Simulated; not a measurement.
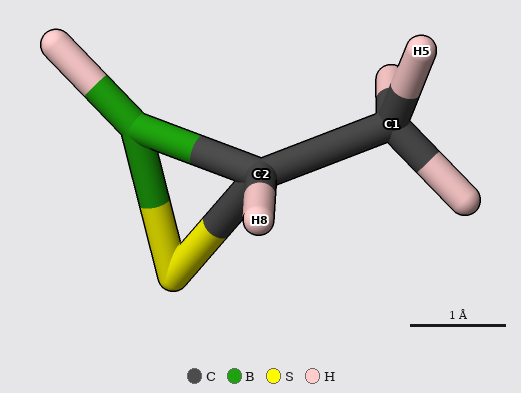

Fig. 1: The structure as given in the input (stick view, seen at a tilt; atoms are numbered from 1 in the order of the input). Bond lengths as drawn: B–C 1.54 Å, B–H 1.20 Å, B–S 1.76 Å, C–C 1.52 Å, C–H 1.11 Å and C–S 1.92 Å.

# Run report: C₂H₅BS, geometry relaxation

The run: geometry relaxation of C₂H₅BS. Method and program: RKS PBE0-D4/def2-TZVP.

Figures and captions count atoms from 1; the log counts them from 0 in places.

Log:
```
Functional definition: PBE0
  name "PBE0"
  cite "Adamo & Barone, J. Chem. Phys. 110, 6158 (1999) doi:10.1063/1.478522"
  cite "Perdew, Burke & Ernzerhof, Phys. Rev. Lett. 77, 3865 (1996) doi:10.1103/PhysRevLett.77.3865"
  parent pbe
  parameter a = 0.25
  parameter kappa = 0.804
  parameter beta = 0.06672455060314922
  exchange = (1 - a)*pbe_x(kappa = kappa, mu = beta*pi^2/3) + a*exact_x
  correlation = pbe_c(beta = beta)
1020 factors; their error is unknown
mean field evaluation 1: about -13652.5042 eV, gradient 5.8e1 eV
mean field evaluation 2: about -13640.2357 eV, gradient 8.6e1 eV
mean field evaluation 4: about -13660.7872 eV, gradient 5.8e0 eV
mean field evaluation 8: about -13660.8830 eV, gradient 3.9e-1 eV
mean field evaluation 16: about -13660.8833 eV, gradient 2.6e-5 eV
mean field -13660.88325971 eV, -502.0282001152 hartree, gradient 2.6e-5 eV, S^2 0.000000; 0 other end points of the search recorded, 0 dependent functions left out
the calculation of the forces begins
reference -13660.88329022 eV, -502.0282012364 hartree; 19, 19 occupied and 141, 141 virtual orbitals, 1020 factors
relax step   1: F+E_penalty+E_count = -13661.02717851 eV  Δ(F+E_penalty+E_count) = +0.000e0 eV  max|allowed force component| = 6.752e-1 eV/Å  Δτ_max = 0.0000 Å  (28 SCF iters, accepted)
these checks for a lower state are left out or cut short: starts, cluster_reference, orbital_swaps, neighbouring_geometries, increment
1020 factors; their error is unknown
mean field -13660.91905287 eV, -502.0295154896 hartree, gradient 1.1e-5 eV, S^2 0.000000; 0 other end points of the search recorded, 0 dependent functions left out
the calculation of the forces begins
reference -13660.91908323 eV, -502.0295166050 hartree; 19, 19 occupied and 141, 141 virtual orbitals, 1020 factors
relax step   2: F+E_penalty+E_count = -13661.06359912 eV  Δ(F+E_penalty+E_count) = -3.642e-2 eV  max|allowed force component| = 3.870e-1 eV/Å  Δτ_max = 0.0243 Å  (33 SCF iters, accepted)
these checks for a lower state are left out or cut short: starts, cluster_reference, orbital_swaps, neighbouring_geometries, increment
1020 factors; their error is unknown
mean field -13660.92530114 eV, -502.0297451093 hartree, gradient 1.1e-5 eV, S^2 0.000000; 0 other end points of the search recorded, 0 dependent functions left out
the calculation of the forces begins
reference -13660.92533144 eV, -502.0297462225 hartree; 19, 19 occupied and 141, 141 virtual orbitals, 1020 factors
relax step   3: F+E_penalty+E_count = -13661.07014185 eV  Δ(F+E_penalty+E_count) = -6.543e-3 eV  max|allowed force component| = 1.058e-1 eV/Å  Δτ_max = 0.0173 Å  (33 SCF iters, accepted)
these checks for a lower state are left out or cut short: starts, cluster_reference, orbital_swaps, neighbouring_geometries, increment
1020 factors; their error is unknown
mean field evaluation 32: about -13660.9113 eV, gradient 5.9e-1 eV
mean field -13660.92580690 eV, -502.0297636955 hartree, gradient 1.1e-5 eV, S^2 0.000000; 0 other end points of the search recorded, 0 dependent functions left out
the calculation of the forces begins
reference -13660.92583722 eV, -502.0297648097 hartree; 19, 19 occupied and 141, 141 virtual orbitals, 1020 factors
relax step   4: F+E_penalty+E_count = -13661.07072526 eV  Δ(F+E_penalty+E_count) = -5.834e-4 eV  max|allowed force component| = 3.493e-2 eV/Å  Δτ_max = 0.0076 Å  (33 SCF iters, accepted)
these checks for a lower state are left out or cut short: starts, cluster_reference, orbital_swaps, neighbouring_geometries, increment
1020 factors; their error is unknown
mean field -13660.92591862 eV, -502.0297678011 hartree, gradient 1.1e-5 eV, S^2 0.000000; 0 other end points of the search recorded, 0 dependent functions left out
the calculation of the forces begins
reference -13660.92594895 eV, -502.0297689156 hartree; 19, 19 occupied and 141, 141 virtual orbitals, 1020 factors
relax step   5: F+E_penalty+E_count = -13661.07081386 eV  Δ(F+E_penalty+E_count) = -8.859e-5 eV  max|allowed force component| = 1.009e-2 eV/Å  Δτ_max = 0.0026 Å  (33 SCF iters, accepted)
these checks for a lower state are left out or cut short: starts, cluster_reference, orbital_swaps, neighbouring_geometries, increment
1020 factors; their error is unknown
mean field -13660.92592760 eV, -502.0297681310 hartree, gradient 1.1e-5 eV, S^2 0.000000; 0 other end points of the search recorded, 0 dependent functions left out
the calculation of the forces begins
reference -13660.92595792 eV, -502.0297692454 hartree; 19, 19 occupied and 141, 141 virtual orbitals, 1020 factors
relax step   6: F+E_penalty+E_count = -13661.07082390 eV  Δ(F+E_penalty+E_count) = -1.005e-5 eV  max|allowed force component| = 9.028e-3 eV/Å  Δτ_max = 0.0037 Å  (33 SCF iters, accepted)
these checks for a lower state are left out or cut short: starts, cluster_reference, orbital_swaps, neighbouring_geometries, increment
1020 factors; their error is unknown
mean field -13660.92593395 eV, -502.0297683644 hartree, gradient 1.1e-5 eV, S^2 0.000000; 0 other end points of the search recorded, 0 dependent functions left out
the calculation of the forces begins
reference -13660.92596428 eV, -502.0297694790 hartree; 19, 19 occupied and 141, 141 virtual orbitals, 1020 factors
relax step   7: F+E_penalty+E_count = -13661.07082809 eV  Δ(F+E_penalty+E_count) = -4.186e-6 eV  max|allowed force component| = 1.840e-3 eV/Å  Δτ_max = 0.0009 Å  (35 SCF iters, accepted)
1020 factors; their error is unknown
mean field evaluation 64: about -13660.9259 eV, gradient 4.7e-3 eV
```

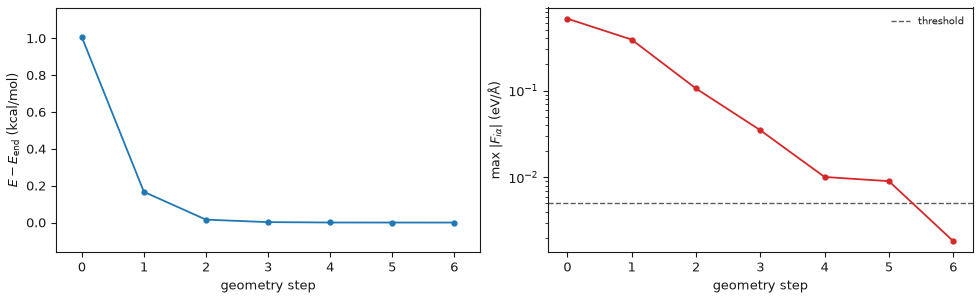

Fig. 2: Progress of the relaxation, step by step (the first geometry is step 0 here and step 1 in the log).

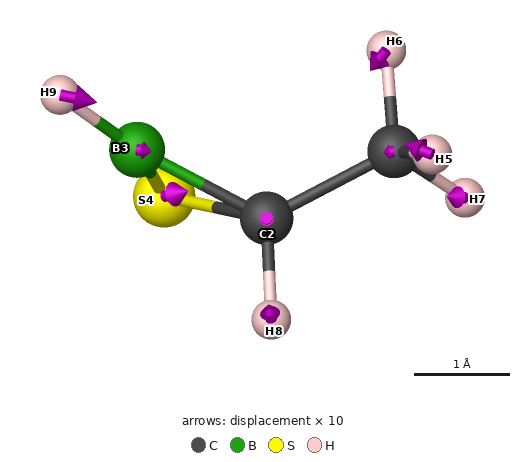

Fig. 3: The starting structure with the displacements as pink arrows, magnified 10 times (ball-and-stick view, seen at a tilt). The two geometries are laid on each other by the best rigid fit. After 6 geometry steps the energy has fallen by 1.01 kcal/mol. The largest force component goes from 0.68 to 0.0018 eV/Å. H9 moves most after the best rigid fit: 0.040 Å. By element the largest moves are H 0.040 Å, S 0.035 Å, B 0.016 Å, C 0.012 Å. Among the contacts that change: C2–S4 1.920 → 1.879 Å, B3–H9 1.205 → 1.183 Å, B3–S4 1.756 → 1.738 Å, C1–H5 1.112 → 1.095 Å. (Atoms are counted from 1 in the order of the input.)

```
mean field -13660.92593395 eV, -502.0297683644 hartree, gradient 1.1e-5 eV, S^2 0.000000; 1 other end points of the search recorded, 0 dependent functions left out
the calculation of the forces begins
reference -13660.92596428 eV, -502.0297694790 hartree; 19, 19 occupied and 141, 141 virtual orbitals, 1020 factors
Total energy: -13661.07085842 eV, -502.0350942404 hartree
Atom 0 at    -0.034504     1.140615    -0.033376 Å, force    -0.000797     0.000666     0.000690 eV/Å
Atom 1 at     0.176288    -0.297919    -0.422797 Å, force     0.001131    -0.001840    -0.000161 eV/Å
Atom 2 at     0.084099    -1.468944     0.560243 Å, force    -0.001393     0.000444     0.001099 eV/Å
Atom 3 at    -1.330590    -1.419517    -0.448751 Å, force     0.000058     0.000387    -0.000781 eV/Å
Atom 4 at     0.933555     1.605106     0.180143 Å, force     0.000111    -0.000088    -0.000016 eV/Å
Atom 5 at    -0.654237     1.226071     0.860950 Å, force     0.000283    -0.000044    -0.000128 eV/Å
Atom 6 at    -0.510811     1.712382    -0.833699 Å, force     0.000154    -0.000339    -0.000057 eV/Å
Atom 7 at     0.774429    -0.428100    -1.323198 Å, force    -0.000428     0.000543    -0.000397 eV/Å
Atom 8 at     0.561770    -2.069695     1.460483 Å, force     0.000880     0.000270    -0.000249 eV/Å
Dipole moment:     0.206035     0.192888     0.002012 e Å
```

Trajectory as extended XYZ (Å, eV, eV/Å), 7 frames, from step=1 to step=7:
```
9
Properties=species:S:1:pos:R:3:forces:R:3 step=1 energy=-13661.02718
C    -0.0356    1.1524   -0.0347   -0.0385   0.2412   0.0710
C     0.1861   -0.2967   -0.4179   -0.0643  -0.2297  -0.1807
B     0.0797   -1.4840    0.5639   -0.0927   0.0180  -0.0698
S    -1.3500   -1.4476   -0.4555    0.6752   0.2934   0.2182
H     0.9467    1.6322    0.1668   -0.4536  -0.2501  -0.0937
H    -0.6528    1.2480    0.8803    0.2891  -0.0772  -0.4474
H    -0.5282    1.7295   -0.8448    0.2389  -0.3210   0.3891
H     0.7941   -0.4269   -1.3342   -0.3606   0.0456   0.4952
H     0.5599   -2.1069    1.4762   -0.1934   0.2799  -0.3819
9
Properties=species:S:1:pos:R:3:forces:R:3 step=2 energy=-13661.06360
C    -0.0345    1.1451   -0.0331    0.0300   0.0834   0.0307
C     0.1896   -0.2948   -0.4154   -0.1889  -0.1720  -0.0999
B     0.0834   -1.4741    0.5615   -0.1170   0.0166  -0.0876
S    -1.3399   -1.4282   -0.4531    0.3870   0.1454   0.1364
H     0.9366    1.6195    0.1704   -0.1394  -0.0602  -0.0222
H    -0.6502    1.2335    0.8690    0.0841  -0.0223  -0.1272
H    -0.5210    1.7114   -0.8374    0.0686  -0.0908   0.1126
H     0.7801   -0.4266   -1.3266   -0.0770   0.0212   0.1606
H     0.5559   -2.0858    1.4646   -0.0473   0.0787  -0.1034
9
Properties=species:S:1:pos:R:3:forces:R:3 step=3 energy=-13661.07014
C    -0.0336    1.1410   -0.0325   -0.0031   0.0015  -0.0090
C     0.1799   -0.2958   -0.4206   -0.0743  -0.0751   0.0017
B     0.0825   -1.4671    0.5591   -0.0418  -0.0254  -0.0127
S    -1.3328   -1.4244   -0.4528    0.1058   0.0696   0.0210
H     0.9336    1.6097    0.1729    0.0176   0.0031   0.0051
H    -0.6470    1.2258    0.8651   -0.0189   0.0058   0.0239
H    -0.5167    1.7079   -0.8309   -0.0138   0.0242  -0.0185
H     0.7779   -0.4279   -1.3195    0.0154   0.0032  -0.0309
H     0.5563   -2.0693    1.4593    0.0131  -0.0069   0.0194
9
Properties=species:S:1:pos:R:3:forces:R:3 step=4 energy=-13661.07072
C    -0.0348    1.1404   -0.0331    0.0197   0.0142   0.0052
C     0.1792   -0.2973   -0.4209   -0.0220  -0.0041  -0.0349
B     0.0840   -1.4688    0.5596   -0.0075  -0.0202   0.0264
S    -1.3290   -1.4180   -0.4516   -0.0043  -0.0069   0.0015
H     0.9332    1.6076    0.1746    0.0021   0.0067   0.0037
H    -0.6499    1.2259    0.8642   -0.0045  -0.0009   0.0027
H    -0.5161    1.7097   -0.8321   -0.0025  -0.0002  -0.0034
H     0.7760   -0.4287   -1.3218    0.0130   0.0108  -0.0007
H     0.5574   -2.0709    1.4611    0.0059   0.0006  -0.0005
9
Properties=species:S:1:pos:R:3:forces:R:3 step=5 energy=-13661.07081
C    -0.0345    1.1406   -0.0332    0.0005   0.0060   0.0014
C     0.1771   -0.2977   -0.4222    0.0041  -0.0027  -0.0097
B     0.0834   -1.4688    0.5602    0.0008  -0.0091   0.0101
S    -1.3294   -1.4197   -0.4513   -0.0063   0.0011  -0.0016
H     0.9337    1.6069    0.1759   -0.0011  -0.0016   0.0007
H    -0.6506    1.2260    0.8636   -0.0010   0.0002  -0.0008
H    -0.5148    1.7110   -0.8321    0.0003  -0.0003   0.0001
H     0.7763   -0.4282   -1.3219    0.0007   0.0039   0.0009
H     0.5588   -2.0702    1.4612    0.0020   0.0026  -0.0011
9
Properties=species:S:1:pos:R:3:forces:R:3 step=6 energy=-13661.07082
C    -0.0345    1.1406   -0.0333    0.0004   0.0043   0.0002
C     0.1765   -0.2978   -0.4225    0.0013  -0.0023  -0.0078
B     0.0840   -1.4687    0.5602    0.0008  -0.0081   0.0090
S    -1.3302   -1.4196   -0.4492   -0.0042   0.0009  -0.0019
H     0.9336    1.6054    0.1793   -0.0003   0.0003   0.0005
H    -0.6536    1.2262    0.8614   -0.0002  -0.0002   0.0013
H    -0.5116    1.7121   -0.8333    0.0003  -0.0002  -0.0010
H     0.7747   -0.4284   -1.3229    0.0007   0.0033   0.0006
H     0.5611   -2.0699    1.4604    0.0011   0.0021  -0.0010
9
Properties=species:S:1:pos:R:3:forces:R:3 step=7 energy=-13661.07083
C    -0.0345    1.1406   -0.0334   -0.0008   0.0007   0.0007
C     0.1763   -0.2979   -0.4228    0.0011  -0.0018  -0.0002
B     0.0841   -1.4689    0.5602   -0.0014   0.0004   0.0011
S    -1.3306   -1.4195   -0.4488    0.0001   0.0004  -0.0008
H     0.9336    1.6051    0.1801    0.0001  -0.0001   0.0000
H    -0.6542    1.2261    0.8609    0.0003   0.0000  -0.0001
H    -0.5108    1.7124   -0.8337    0.0002  -0.0003  -0.0001
H     0.7744   -0.4281   -1.3232   -0.0004   0.0005  -0.0004
H     0.5618   -2.0697    1.4605    0.0009   0.0003  -0.0002
```

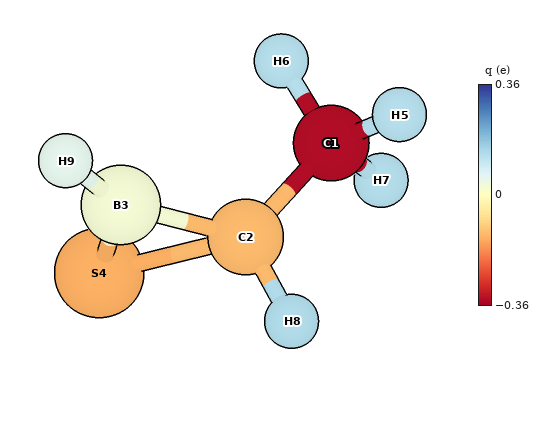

Fig. 4: Mulliken charges, as the colour of each atom (ball-and-stick view, seen at a tilt; atoms are numbered from 1 in the order of the input). By element: C −0.34 to −0.13, B +0.03, S −0.14 and H +0.06 to +0.13 e.

The run was set up as follows.

The input:
```yaml
crystal:
  periodic: [false, false, false]
  atoms:
    - {symbol: C, position_ang: [-0.035615, 1.152371, -0.034690]}
    - {symbol: C, position_ang: [0.186122, -0.296678, -0.417893]}
    - {symbol: B, position_ang: [0.079699, -1.484028, 0.563900]}
    - {symbol: S, position_ang: [-1.349978, -1.447558, -0.455520]}
    - {symbol: H, position_ang: [0.946685, 1.632156, 0.166768]}
    - {symbol: H, position_ang: [-0.652820, 1.247993, 0.880264]}
    - {symbol: H, position_ang: [-0.528171, 1.729532, -0.844811]}
    - {symbol: H, position_ang: [0.794141, -0.426936, -1.334229]}
    - {symbol: H, position_ang: [0.559936, -2.106852, 1.476210]}
basis:
  gaussian: {orbitals: def2-TZVP}
hamiltonian: {xc: pbe0, dispersion: d4}
relax: {f_tol: 0.005, max_steps: 200}
```

Launch command:
```bash
dft run in.yaml --threads 2 --pin off --events-out ev --progress --plain --max-ram 4352MiB
```

Results in brief:

| quantity | value |
| --- | --- |
| outcome | converged |
| total energy | −13661.0709 eV |
| mean-field energy | −13660.9260 eV |
| dispersion energy | −0.1449 eV |
| SCF solution under orbital rotations | stable |
| largest force (length of the vector) at the end | 0.002 eV/Å |
| dipole moment | 1.36 D |
| hardware | 2 threads of AMD EPYC, 23 GiB of memory available, shared host |
| wall time | 22 s (CPU time 41 s) |
| peak memory | 0.36 GiB |
